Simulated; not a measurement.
# The vacancy V_Mg in MgF2 (P4_2/mnm) at charge +1

Aim: the structure, spin and electronic states of V_Mg in MgF2 (P4_2/mnm) with charge +1. The model is a cell of 72 host atoms with 1 Mg taken out.

Main program and level: unnamed code; plane-wave PAW DFT, PBEsol; relaxation and single points of a defect supercell at fixed charge in a uniform background.

### 1. Starting point

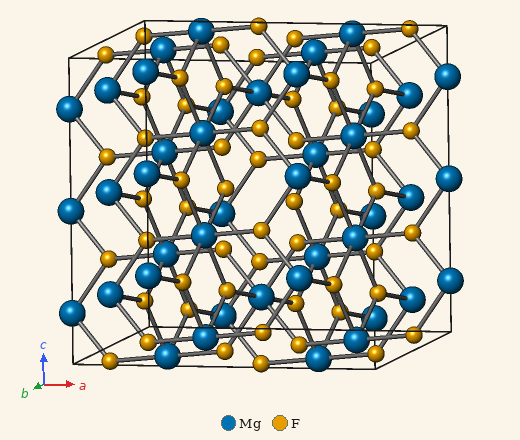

The starting structure, seen slightly off an axis (magnesium blue, fluorine orange). Some periodic images of atoms are drawn too.

The cell holds 71 atoms: 23 Mg and 48 F. Cell: a = 9.000 Å, b = 9.000 Å, c = 8.915 Å, α = 90.0°, β = 90.0°, γ = 90.0°. It derives from MgF2 (space group P4_2/mnm). Nearest the centre at fractional (0.500, 0.500, 0.667): F15 at 1.93 Å, F70 at 1.93 Å, F48 at 1.94 Å, F28 at 1.94 Å, F54 at 1.94 Å, F34 at 1.94 Å, Mg62 at 2.97 Å, Mg56 at 2.97 Å. The cell carries charge +1.

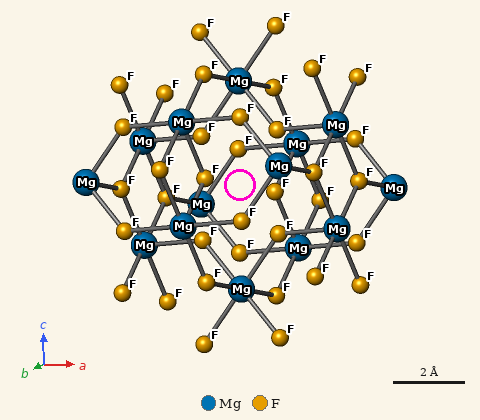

The atoms within 5 Å of the centre. A ring marks the centre wherever it is empty.

As a file:

```xyz
71
Lattice="9.0004 0.0000 0.0000 0.0000 9.0004 0.0000 0.0000 0.0000 8.9152" Properties=species:S:1:pos:R:3 pbc="T T T"
Mg    2.2501    2.2501    1.4859
Mg    0.0000    0.0000    0.0000
F     3.1345    3.1345    0.0000
F     3.6157    0.8845    1.4859
F     1.3656    1.3656    0.0000
F     0.8845    3.6157    1.4859
Mg    2.2501    2.2501    4.4576
Mg    0.0000    0.0000    2.9717
F     3.1345    3.1345    2.9717
F     3.6157    0.8845    4.4576
F     1.3656    1.3656    2.9717
F     0.8845    3.6157    4.4576
Mg    2.2501    2.2501    7.4293
Mg    0.0000    0.0000    5.9435
F     3.1345    3.1345    5.9435
F     3.6157    0.8845    7.4293
F     1.3656    1.3656    5.9435
F     0.8845    3.6157    7.4293
Mg    2.2501    6.7503    1.4859
Mg    0.0000    4.5002    0.0000
F     3.1345    7.6347    0.0000
F     3.6157    5.3846    1.4859
F     1.3656    5.8658    0.0000
F     0.8845    8.1159    1.4859
Mg    2.2501    6.7503    4.4576
Mg    0.0000    4.5002    2.9717
F     3.1345    7.6347    2.9717
F     3.6157    5.3846    4.4576
F     1.3656    5.8658    2.9717
F     0.8845    8.1159    4.4576
Mg    2.2501    6.7503    7.4293
Mg    0.0000    4.5002    5.9435
F     3.1345    7.6347    5.9435
F     3.6157    5.3846    7.4293
F     1.3656    5.8658    5.9435
F     0.8845    8.1159    7.4293
Mg    6.7503    2.2501    1.4859
Mg    4.5002    0.0000    0.0000
F     7.6347    3.1345    0.0000
F     8.1159    0.8845    1.4859
F     5.8658    1.3656    0.0000
F     5.3846    3.6157    1.4859
Mg    6.7503    2.2501    4.4576
Mg    4.5002    0.0000    2.9717
F     7.6347    3.1345    2.9717
F     8.1159    0.8845    4.4576
F     5.8658    1.3656    2.9717
F     5.3846    3.6157    4.4576
Mg    6.7503    2.2501    7.4293
Mg    4.5002    0.0000    5.9435
F     7.6347    3.1345    5.9435
F     8.1159    0.8845    7.4293
F     5.8658    1.3656    5.9435
F     5.3846    3.6157    7.4293
Mg    6.7503    6.7503    1.4859
Mg    4.5002    4.5002    0.0000
F     7.6347    7.6347    0.0000
F     8.1159    5.3846    1.4859
F     5.8658    5.8658    0.0000
F     5.3846    8.1159    1.4859
Mg    6.7503    6.7503    4.4576
Mg    4.5002    4.5002    2.9717
F     7.6347    7.6347    2.9717
F     8.1159    5.3846    4.4576
F     5.8658    5.8658    2.9717
F     5.3846    8.1159    4.4576
Mg    6.7503    6.7503    7.4293
F     7.6347    7.6347    5.9435
F     8.1159    5.3846    7.4293
F     5.8658    5.8658    5.9435
F     5.3846    8.1159    7.4293
```

Screening for the image-charge correction: ε∞ = (2.03, 2.03, 2.06), ε0 = (5.73, 5.73, 4.84), from a response run on this crystal (DFPT, PBEsol) at that run's own cell.

The relaxed host is scaled by −3.0 % along all axes; the dielectric constants are those of the unstrained host.

The cell's shortest repeat is 8.9 Å.

The run is spin-polarised, with the moment locked to 1 μB.

### 2. Relaxation, PBEsol

Random displacements of about 0.05 Å break the site symmetry at the start, so that the relaxation can reach a distorted minimum if there is one. Forces are taken at one point at (¼, ¼, ¼). The cell holds 1 electron fewer than the neutral one, with a uniform background that keeps it neutral on the whole. The electron count is odd, so at least one spin is unpaired; this run locks the moment at 1 μB.

The input, qp1_M1.relax/input.yaml:

```yaml
crystal:
  lattice:
    - [4.50018756, 0.0, 0.0]
    - [0.0, 4.50018756, 0.0]
    - [0.0, 0.0, 2.97173195]
  atoms:
    - { symbol: Mg, position: [0.5, 0.5, 0.5] }
    - { symbol: Mg, position: [0.0, 0.0, 0.0] }
    - { symbol: F, position: [0.69653738, 0.69653738, 0.0] }
    - { symbol: F, position: [0.80346262, 0.19653738, 0.5] }
    - { symbol: F, position: [0.30346262, 0.30346262, 0.0] }
    - { symbol: F, position: [0.19653738, 0.80346262, 0.5] }
  supercell: [2, 2, 3]
  defects: [{ vacancy: 67 }]
total_charge: 1
basis:
  ecutwfc: 420
  xc_grid: 2
hamiltonian:
  xc: pbesol
  pseudopotentials: { kind: paw, paw: { folder: soft_1 }, xc_functional: pbe }
kpoints:
  mp_grid: { grid: [1, 1, 1], shift: [0.25, 0.25, 0.25] }
magnetization:
  spin_polarized: true
  initial_magnetization: 1
  spin_locking: { lock_magnetization: hard }
scf:
  occupations: { method: fixed }
  max_iter: 80
output:
  forces: true
  charged_corrections: { epsilon: [2.03, 2.03, 2.06], static_epsilon: [5.73, 5.73, 4.84] }
relax:
  f_tol: 0.02
  max_steps: 80
  random_displacement: { amplitude: 0.05, seed: 6471 }
checkpoint:
  write: "../qp1_M1.relax.run"
  compress: false
  write_wavefunctions: true
  write_every: 100000
```

The run is started by

```sh
dft run input.yaml --threads 4 --pin off --max-ram 15073MiB --backend cpu --events-out ev --progress --plain --runs-dir out
```

Numbers of over 12 decimals in the logs are rounded to 6 here.

The program printed:

```text
[... repeated set-up lines and file paths are left out, and long positions are rounded to six places ...]
Engine: dft, aarch64-unknown-linux-gnu
Pseudopotentials: kind: paw
Pseudopotential: Mg, paw, valence charge 10, recommended cutoff 420 eV (normal), soft_1/Mg.paw
Pseudopotential: F, paw, valence charge 7, recommended cutoff 420 eV (normal), soft_1/F.paw
Functional definition: PBEsol
  exchange = pbesol_x
  correlation = pbesol_c
Crystal: 71 atoms, lattice volume = 722.191 Å³
Basis set: ecut = 420 eV, 14081 PW (Γ), exchange–correlation on 128×128×120 points (8 copies of the dense FFT grid, shifted against one another)
Bands: 354, of which v1, the nominal top of the filled ones, is band 283 counted from 1 (282 counted from 0)
Symmetry: 1 space group operations
k-points: 1
Non-local potential: Mg, projectors of the file, l = 0: 3, l = 1: 2, l = 2: 1
Non-local potential: F, projectors of the file, l = 0: 2, l = 1: 2, l = 2: 1
PAW form: soft (Blöchl's): semilocal exchange-correlation on the pseudo side does not see the compensation charge
PAW frozen core: Mg, regenerated for the run's functional, and the local potential with it (the file was generated under x = pbe(κ = 0.804, μ = 0.219515), c = pbe(β = 0.066725))
PAW frozen core: F, regenerated for the run's functional, and the local potential with it (the file was generated under x = pbe(κ = 0.804, μ = 0.219515), c = pbe(β = 0.066725))
PAW one-centre angular grid: Mg, 110 points (default); XC on 64 Gauss nodes
PAW one-centre angular grid: F, 110 points (default); XC on 64 Gauss nodes
Initial density: superposition of atomic densities (chi_scale 0.1, normalization cell, long waves kept (reshape's long-wave potential 0.68 eV rms))
Starting moments: Σ|m| = 1 μB on 71 of 71 sites
Initial wavefunctions: pseudopotential atomic-orbital guess
Functional: x = pbesol(κ = 0.804, μ = 0.123457), c = pbesol(β = 0.046)
SCF iter   1: F=—  HF=-82536.505864 eV  |F-HF|=—  |Δ(HF+E_count)|=         —  Δρ=6.77e-2 (↑6.11e-2 ↓6.77e-2)  dr2=9.68e1  dr2_m=4.87e-1  M=1.000 μB ∫|m|=1.067 μB  β_m=0.30  ethr=3.10e-3  ⟨swp⟩=5.0  Hψ=2100  notcnv=0  defer=138
preconditioner: auto → Resta (q_TF=auto, 2.619 Å⁻¹)  ε∞=3.0  [insulator: Δε(μ)=0.035 eV  Ē_g=19.129 eV  n_scr=218 (ndim 8)  ℏωp=27.0 eV  f_vac=0.005  ε∞_Penn≈3.0]
spin=Collinear: Resta preconditioning applied to the charge; magnetization (m = ρ↑ − ρ↓) channel mixes plain (no charge-response kernel on spin).
SCF iter   2: F=—  HF=-82518.650254 eV  |F-HF|=—  |Δ(HF+E_count)|=    1.79e1  Δρ=5.43e-2 (↑4.35e-2 ↓5.43e-2)  dr2=6.74e1  dr2_m=9.63e-1  M=1.000 μB ∫|m|=1.117 μB  β_m=0.41  ethr=3.10e-3  ⟨swp⟩=2.0  Hψ=1282  notcnv=0  defer=136
SCF iter   3: F=—  HF=-82515.144020 eV  |F-HF|=—  |Δ(HF+E_count)|=    3.51e0  Δρ=5.26e-2 (↑4.02e-2 ↓5.26e-2)  dr2=6.50e1  dr2_m=9.26e-1  M=1.000 μB ∫|m|=1.122 μB  β_m=0.42  ethr=3.10e-3  ⟨swp⟩=3.0  Hψ=1264  notcnv=0  defer=136
SCF iter   4: F=—  HF=-82517.320392 eV  |F-HF|=—  |Δ(HF+E_count)|=    2.18e0  Δρ=6.64e-2 (↑4.54e-2 ↓6.64e-2)  dr2=9.31e1  dr2_m=1.72e0  M=1.000 μB ∫|m|=1.122 μB  β_m=0.33  ethr=3.10e-3  ⟨swp⟩=3.0  Hψ=1432  notcnv=0  defer=138
SCF iter   5: F=—  HF=-82512.896482 eV  |F-HF|=—  |Δ(HF+E_count)|=    4.42e0  Δρ=5.47e-2 (↑3.65e-2 ↓5.47e-2)  dr2=6.56e1  dr2_m=1.37e0  M=1.000 μB ∫|m|=1.127 μB  β_m=0.29  ethr=3.10e-3  ⟨swp⟩=2.0  Hψ=1142  notcnv=0  defer=136
SCF iter   6: F=—  HF=-82509.795555 eV  |F-HF|=—  |Δ(HF+E_count)|=    3.10e0  Δρ=4.89e-2 (↑3.05e-2 ↓4.89e-2)  dr2=5.18e1  dr2_m=1.25e0  M=1.000 μB ∫|m|=1.160 μB  β_m=0.35  ethr=3.10e-3  ⟨swp⟩=2.0  Hψ=838  notcnv=0  defer=139
SCF iter   7: F=—  HF=-82507.706758 eV  |F-HF|=—  |Δ(HF+E_count)|=    2.09e0  Δρ=3.15e-2 (↑1.90e-2 ↓3.15e-2)  dr2=2.41e1  dr2_m=4.43e-1  M=1.000 μB ∫|m|=1.109 μB  β_m=0.44  ethr=3.10e-3  ⟨swp⟩=2.0  Hψ=952  notcnv=0  defer=139
SCF iter   8: F=—  HF=-82507.140489 eV  |F-HF|=—  |Δ(HF+E_count)|=   5.66e-1  Δρ=4.16e-2 (↑2.68e-2 ↓4.16e-2)  dr2=3.67e1  dr2_m=9.04e-1  M=1.000 μB ∫|m|=1.152 μB  β_m=0.35  ethr=3.10e-3  ⟨swp⟩=3.0  Hψ=968  notcnv=0  defer=139
SCF iter   9: F=—  HF=-82506.267323 eV  |F-HF|=—  |Δ(HF+E_count)|=   8.73e-1  Δρ=3.59e-2 (↑2.45e-2 ↓3.59e-2)  dr2=2.68e1  dr2_m=6.62e-1  M=1.000 μB ∫|m|=1.268 μB  β_m=0.54  ethr=3.10e-3  ⟨swp⟩=2.0  Hψ=760  notcnv=0  defer=139
SCF iter  10: F=—  HF=-82506.297025 eV  |F-HF|=—  |Δ(HF+E_count)|=   2.97e-2  Δρ=3.57e-2 (↑1.97e-2 ↓3.57e-2)  dr2=2.44e1  dr2_m=7.75e-1  M=1.000 μB ∫|m|=1.195 μB  β_m=0.40  ethr=3.10e-3  ⟨swp⟩=2.0  Hψ=860  notcnv=0  defer=139
SCF iter  11: F=—  HF=-82505.579167 eV  |F-HF|=—  |Δ(HF+E_count)|=   7.18e-1  Δρ=2.38e-2 (↑9.13e-3 ↓2.38e-2)  dr2=7.07e0  dr2_m=7.31e-1  M=1.000 μB ∫|m|=1.254 μB  β_m=0.36  ethr=3.10e-3  ⟨swp⟩=2.0  Hψ=669  notcnv=0  defer=139
SCF iter  12: F=—  HF=-82505.033482 eV  |F-HF|=—  |Δ(HF+E_count)|=   5.46e-1  Δρ=1.66e-2 (↑6.66e-3 ↓1.66e-2)  dr2=2.86e0  dr2_m=3.80e-1  M=1.000 μB ∫|m|=1.410 μB  β_m=0.40  ethr=1.25e-3  ⟨swp⟩=2.0  Hψ=580  notcnv=0  defer=139
SCF iter  13: F=—  HF=-82505.005144 eV  |F-HF|=—  |Δ(HF+E_count)|=   2.83e-2  Δρ=1.03e-2 (↑8.05e-3 ↓1.03e-2)  dr2=2.52e0  dr2_m=1.15e-1  M=1.000 μB ∫|m|=1.356 μB  β_m=0.38  ethr=5.06e-4  ⟨swp⟩=2.0  Hψ=580  notcnv=0  defer=139
SCF iter  14: F=—  HF=-82505.099814 eV  |F-HF|=—  |Δ(HF+E_count)|=   9.47e-2  Δρ=2.65e-2 (↑9.45e-3 ↓2.65e-2)  dr2=9.90e0  dr2_m=7.56e-1  M=1.000 μB ∫|m|=1.990 μB  β_m=0.27  ethr=4.46e-4  ⟨swp⟩=2.0  Hψ=815  notcnv=0  defer=139  recentre
SCF iter  15: F=—  HF=-82505.002106 eV  |F-HF|=—  |Δ(HF+E_count)|=   9.77e-2  Δρ=2.87e-2 (↑7.27e-3 ↓2.87e-2)  dr2=9.42e0  dr2_m=1.09e0  M=1.000 μB ∫|m|=1.801 μB  β_m=0.18  ethr=4.46e-4  ⟨swp⟩=2.0  Hψ=818  notcnv=0  defer=139
SCF iter  16: F=—  HF=-82504.948357 eV  |F-HF|=—  |Δ(HF+E_count)|=   5.37e-2  Δρ=1.71e-2 (↑4.20e-3 ↓1.71e-2)  dr2=2.74e0  dr2_m=3.55e-1  M=1.000 μB ∫|m|=1.644 μB  β_m=0.15  ethr=4.46e-4  ⟨swp⟩=2.0  Hψ=579  notcnv=0  defer=135
SCF iter  17: F=—  HF=-82504.877689 eV  |F-HF|=—  |Δ(HF+E_count)|=   7.07e-2  Δρ=1.47e-2 (↑3.35e-3 ↓1.47e-2)  dr2=1.99e0  dr2_m=3.24e-1  M=1.000 μB ∫|m|=1.689 μB  β_m=0.12  ethr=4.46e-4  ⟨swp⟩=2.0  Hψ=579  notcnv=0  defer=134
SCF iter  18: F=—  HF=-82504.862510 eV  |F-HF|=—  |Δ(HF+E_count)|=   1.52e-2  Δρ=9.54e-3 (↑3.13e-3 ↓9.54e-3)  dr2=7.15e-1  dr2_m=1.69e-1  M=1.000 μB ∫|m|=1.655 μB  β_m=0.06  ethr=3.53e-4  ⟨swp⟩=1.0  Hψ=756  notcnv=0  defer=132
SCF iter  19: F=—  HF=-82504.849347 eV  |F-HF|=—  |Δ(HF+E_count)|=   1.32e-2  Δρ=7.25e-3 (↑2.55e-3 ↓7.25e-3)  dr2=2.93e-1  dr2_m=1.11e-1  M=1.000 μB ∫|m|=1.712 μB  β_m=0.04  ethr=1.27e-4  ⟨swp⟩=1.0  Hψ=576  notcnv=0  defer=132
[...]
SCF iter  16: F=—  HF=-82506.033182 eV  |F-HF|=—  |Δ(HF+E_count)|=   1.15e-3  Δρ=3.05e-5 (↑2.09e-5 ↓3.05e-5)  dr2=5.33e-6  dr2_m=1.98e-6  M=1.000 μB ∫|m|=2.646 μB  β_m=0.24  ethr=1.60e-8  ⟨swp⟩=1.0  Hψ=642  notcnv=0  defer=132
SCF iter  17: F=—  HF=-82506.033182 eV  |F-HF|=—  |Δ(HF+E_count)|=   2.07e-7  Δρ=2.46e-5 (↑1.76e-5 ↓2.46e-5)  dr2=4.64e-6  dr2_m=1.50e-6  M=1.000 μB ∫|m|=2.646 μB  β_m=0.26  ethr=9.43e-10  ⟨swp⟩=1.5  Hψ=577  notcnv=0  defer=132
SCF iter  18: F=—  HF=-82506.033182 eV  |F-HF|=—  |Δ(HF+E_count)|=   4.50e-7  Δρ=2.79e-5 (↑1.47e-5 ↓2.79e-5)  dr2=7.59e-6  dr2_m=1.52e-6  M=1.000 μB ∫|m|=2.646 μB  β_m=0.22  ethr=8.22e-10  ⟨swp⟩=2.0  Hψ=826  notcnv=0  defer=132
SCF iter  19: F=—  HF=-82506.033182 eV  |F-HF|=—  |Δ(HF+E_count)|=   6.81e-8  Δρ=1.97e-5 (↑8.59e-6 ↓1.97e-5)  dr2=3.60e-6  dr2_m=6.86e-7  M=1.000 μB ∫|m|=2.645 μB  β_m=0.19  ethr=8.22e-10  ⟨swp⟩=1.0  Hψ=576  notcnv=0  defer=132
SCF iter  20: F=—  HF=-82506.033182 eV  |F-HF|=—  |Δ(HF+E_count)|=   3.60e-8  Δρ=6.65e-6 (↑3.11e-6 ↓6.65e-6)  dr2=2.01e-7  dr2_m=7.57e-8  M=1.000 μB ∫|m|=2.645 μB  β_m=0.29  ethr=6.37e-10  ⟨swp⟩=1.0  Hψ=576  notcnv=0  defer=132
SCF iter  21: F=—  HF=-82506.033182 eV  |F-HF|=—  |Δ(HF+E_count)|=   5.77e-8  Δρ=1.03e-5 (↑8.89e-6 ↓1.03e-5)  dr2=1.40e-6  dr2_m=2.88e-7  M=1.000 μB ∫|m|=2.645 μB  β_m=0.29  ethr=1.77e-11  ⟨swp⟩=3.5  Hψ=1799  notcnv=0
iter 22 did not close the SCF: its close was put off for a magnetic moment that had not settled (scf_convergence_deferred on its scf_iter line)
SCF iter  22: F=-82506.033182 eV  HF=-82506.033182 eV  |F-HF|=1.21e-8  |Δ(HF+E_count)|=   3.97e-8  Δρ=1.88e-6 (↑1.19e-6 ↓1.88e-6)  dr2=2.31e-8  dr2_m=6.72e-9  M=1.000 μB ∫|m|=2.645 μB  β_m=0.33  ethr=1.77e-11  ⟨swp⟩=2.0  Hψ=1646  notcnv=0
SCF iter  23: F=—  HF=-82506.033182 eV  |F-HF|=—  |Δ(HF+E_count)|=   2.78e-9  Δρ=3.44e-6 (↑1.80e-6 ↓3.44e-6)  dr2=1.14e-7  dr2_m=2.40e-8  M=1.000 μB ∫|m|=2.645 μB  β_m=0.28  ethr=4.09e-12  ⟨swp⟩=2.0  Hψ=862  notcnv=0  defer=132  recentre
iter 24 did not close the SCF: its close was put off for a magnetic moment that had not settled (scf_convergence_deferred on its scf_iter line)
SCF iter  24: F=-82506.033182 eV  HF=-82506.033182 eV  |F-HF|=4.08e-8  |Δ(HF+E_count)|=  5.38e-10  Δρ=1.92e-6 (↑1.92e-6 ↓1.79e-6)  dr2=4.96e-8  dr2_m=1.03e-8  M=1.000 μB ∫|m|=2.645 μB  β_m=0.20  ethr=4.09e-12  ⟨swp⟩=1.0  Hψ=1575  notcnv=0
SCF iter  25: F=-82506.033182 eV  HF=-82506.033182 eV  |F-HF|=2.65e-9  |Δ(HF+E_count)|=  8.59e-10  Δρ=6.32e-7 (↑5.99e-7 ↓6.32e-7)  dr2=4.15e-9  dr2_m=1.22e-9  M=1.000 μB ∫|m|=2.645 μB  ethr=4.09e-12  ⟨swp⟩=1.0  Hψ=1292  notcnv=0
SCF 15 converged in 25 iterations: F = -82506.033182 eV  dr2 = 4.15e-9
relax step  15: F+E_penalty+E_count = -82506.03318235 eV  Δ(F+E_penalty+E_count) = -4.194e-4 eV  max|allowed force component| = 1.426e-2 eV/Å  Δτ_max = 0.0118 Å  (25 SCF iters, accepted)
NSCF: frozen V_eff on 1 k-points
the band table was solved once a step of the walk had ended and its energy, with any forces and stress, was formed, with the checks that follow a solve (2951 applications of the Hamiltonian). They found nothing against the state; [...]
SCF converged after 25 iterations
Stability checked in part: among states of this total moment the steps that led to this state did not find it unstable. No probe was made; neither looks for a lower state of another moment (fixed_total_moment; see scf.lower_state_search)
Magnetization: 1.0000 μB (283.0000 up, 282.0000 down)
Absolute magnetization: 2.6517 μB (∫|ρ↑−ρ↓|, with the PAW one-centre terms)
Spin contamination: 0.8861 ħ² per cell (⟨S²⟩ above its minimum at these occupations)
Per-site moments (μB) at R_I (Å): [(7.977959736039521e-5, 0.796196), (0.000144359, 0.796156), (0.012057, 0.795523), [... 68 left out ...]
Free energy (F): -82506.033182 eV
Harris-Foulkes:  -82506.033182 eV  (|F-HF|=2.65e-9)
Internal energy: -82506.033182 eV  (E = F + TS)
E sigma→0 (E₀):  -82506.033182 eV
Fermi energy:    2.673360 (↑ 2.572655, ↓ 2.697602) eV
--- Per-component energies (eV) ---
  E_band       = -9195.816891
  E_kinetic    = 11197.168007
  E_local      = -63326.339868  (includes V_loc(G=0)·N_el)
  E_nonlocal   = 8699.729850
  E_hartree    = 22104.142167
  E_xc         = -4280.552555
  E_vxc        = -5529.466708  (∫ρ·V_xc dr)
  E_paw        = -16174.348674  (= ΣΔE_a)
  E_vpaw       = -4445.218022  (= ΣTr[D̂ρ^β])
  E_aug_tail   = 0.024798  (compensation charges beyond the density's cutoff)
  E_ewald      = -40729.247989
  E_core_change = 3.391081  (= ΣΔE_core)
  E_smearing   = -0.000000  (= −TS)
  E_closure    = -0.000000  (closes the sum)
  E_deformation_potential = 13.723886  (in the stress; not in F)
  Σ components = -82506.033182   (vs F -82506.033182, Δ=0.00e0)
--- Forces (eV/Å), atoms counted from 1 ---
  atom   1  Mg    -0.00298119     0.00332719    -0.00010014
  atom   2  Mg     0.00149449     0.00018827     0.00543787
  [... 12 atoms left out ...]
  atom  15  F      0.00383549     0.00288411     0.00468517
  [... 12 atoms left out ...]
  atom  28  F     -0.00508720     0.00936763     0.00749073
  [... 4 atoms left out ...]
  atom  33  F     -0.00435456    -0.00523520     0.00176545
  atom  34  F     -0.00179692    -0.00069049     0.00551201
  atom  35  F      0.00608468     0.00378237     0.00060809
  [... 12 atoms left out ...]
  atom  48  F      0.00787158    -0.00283099    -0.00028229
  [... 5 atoms left out ...]
  atom  54  F     -0.01047299     0.01426097     0.00653809
  [... 1 atom left out ...]
  atom  56  Mg     0.00209903    -0.00254753    -0.01031416
  [... 5 atoms left out ...]
  atom  62  Mg     0.00016698    -0.00654760    -0.00429736
  [... 7 atoms left out ...]
  atom  70  F     -0.00189135     0.00013148    -0.00035410
  [... 1 atom left out ...]
  max |Σ_I F_I| component: 1.44e-5 eV/Å
--- Charged-cell corrections in eV (Makov–Payne, q = +1.000 e, ε = [5.730, 5.730, 4.840]) ---
  F (periodic)     = -82506.033182  (uncorrected; the corrections below are reported, never added to it)
  E_corr1          = +0.419559  (monopole, q²α_M/2ε̄L, of the cell on which ε is isotropic)
  F Makov-Payne    = -82505.613623  (F + E_corr1; no measured alignment; for a localised charge, not one spread in a band: unchecked)
  no potential alignment in this run, which stands beside a crystal: run the host's input off dft write-host-input, and read the two finished runs by dft place-levels (neither reads a slab, a wire or a sheet, whose cell leaves a vacuum)
--- Band table (eV) ---
  k-point 0 ↑: bands = ["-67.3579", "-67.3520", "-67.3444", "-67.3187", [... 346 left out ...] "19.2095", "19.2558", "19.2840", "19.3068"]
  k-point 0 ↓: bands = ["-67.3582", "-67.3520", "-67.3444", "-67.3192", [... 346 left out ...] "19.2133", "19.2640", "19.2847", "19.3137"]
--- Relaxed structure (15 steps of the walk, 11 accepted, 0 SCFs on fresh bases) ---
  F+E_penalty+E_count = -82506.03318235 eV   max|allowed force component| = 1.426e-2 eV/Å
  atoms:
    - { symbol: Mg, position: [0.248172, 0.249013, 0.164638] }
    - { symbol: Mg, position: [0.002104, 0.001361, -0.000263] }
    [... 12 atoms left out ...]
    - { symbol: F, position: [0.352666, 0.366796, 0.655457] }
    [... 12 atoms left out ...]
    - { symbol: F, position: [0.415057, 0.623248, 0.491788] }
    [... 4 atoms left out ...]
    - { symbol: F, position: [0.336237, 0.863447, 0.665060] }
    - { symbol: F, position: [0.416887, 0.615187, 0.834402] }
    - { symbol: F, position: [0.158950, 0.642968, 0.665457] }
    [... 12 atoms left out ...]
    - { symbol: F, position: [0.579478, 0.383983, 0.505869] }
    [... 5 atoms left out ...]
    - { symbol: F, position: [0.584068, 0.381706, 0.837490] }
    [... 1 atom left out ...]
    - { symbol: Mg, position: [0.502503, 0.500645, -0.004006] }
    [... 5 atoms left out ...]
    - { symbol: Mg, position: [0.498342, 0.497520, 0.338838] }
    [... 7 atoms left out ...]
    - { symbol: F, position: [0.650426, 0.634904, 0.677183] }
    [... 1 atom left out ...]
```

It took 13 min on 4 threads of Arm Neoverse V2, shared host; peak memory 2.9 GiB; 50 min of CPU time.

[end of part 1 of 2]

[Logs are printed without paths, hosts, clocks, repeated set-up lines and the standing remarks that a program may print on its own settings, such as how far it seeks lower states.]

[Hosts, paths, dates, database ids (printed as entryN), source tags and the programs' standing remarks are cut or masked in the printed files.]

[A defect's name tells the site on which it was built; relaxed atoms can leave that site.]

[For some hosts the program warned that the k-mesh of the response run may be too coarse for force constants and the static dielectric constant; such warnings are not shown here.]
